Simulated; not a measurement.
# How volume shifts the phonons of Re

Re (space group Fm3̄m, No. 225), a = 3.880 Å. Phonons computed with PBEsol in the unnamed code at this volume V and at 0.97 and 1.03 V.

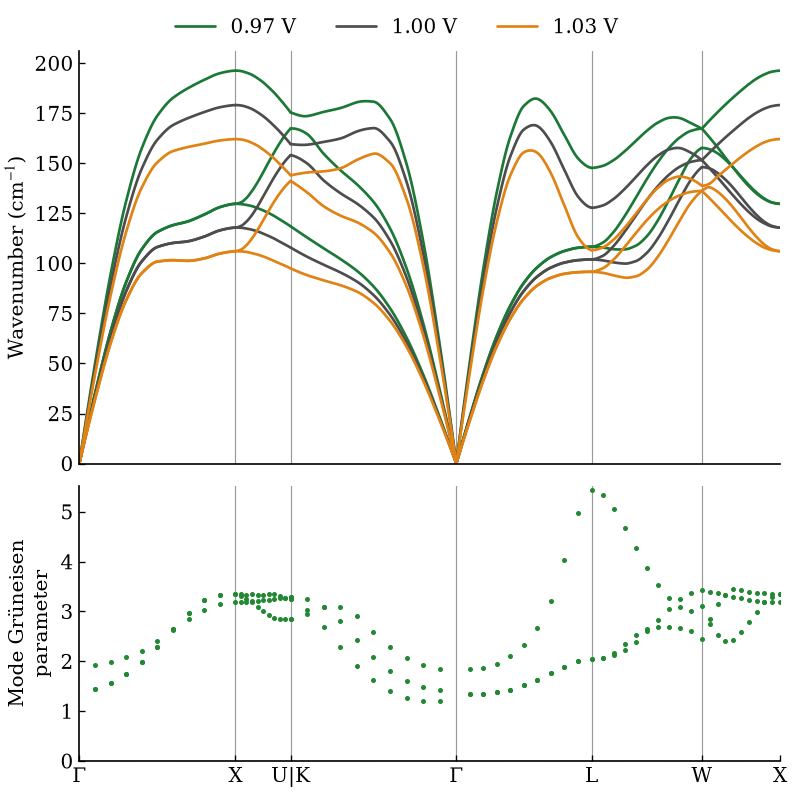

From 97 to 103 % of the volume the highest frequency goes from 196 cm⁻¹ to 162 cm⁻¹. Every branch softens as the crystal expands. The lower panel gives the mode Grüneisen parameters, −d ln ω / d ln V, one dot for each branch and wavevector. Their median on this path is 2.84.

Re normally takes another structure (P6₃/mmc).

The underlying crystal structure is not the ambient form of Re, or its cell was measured under non-ambient conditions.

Wall times in the study that this comes from, which may hold more runs than are used here (unnamed code, PBEsol, Re, 1 atom, cutoff 420 eV), all on 4 threads of Arm Neoverse V1, shared host:

| run | k-mesh | q-mesh | runs | wall time |
| --- | --- | --- | --- | --- |
| SCF | 8×8×8 | – | 1 | 0.34 s |
| cell relaxation | 8×8×8 | – | 1 | 1.1 s |
| cell relaxation | 18×18×18 | – | 1 | 2.6 s |
| cell relaxation | 20×20×20 | – | 1 | 3.2 s |
| DFPT phonons | 20×20×20 | 4×4×4 | 3 | 2.2 to 2.3 min each |
| SCF | 20×20×20 | – | 2 | 0.92 to 1.2 s each |
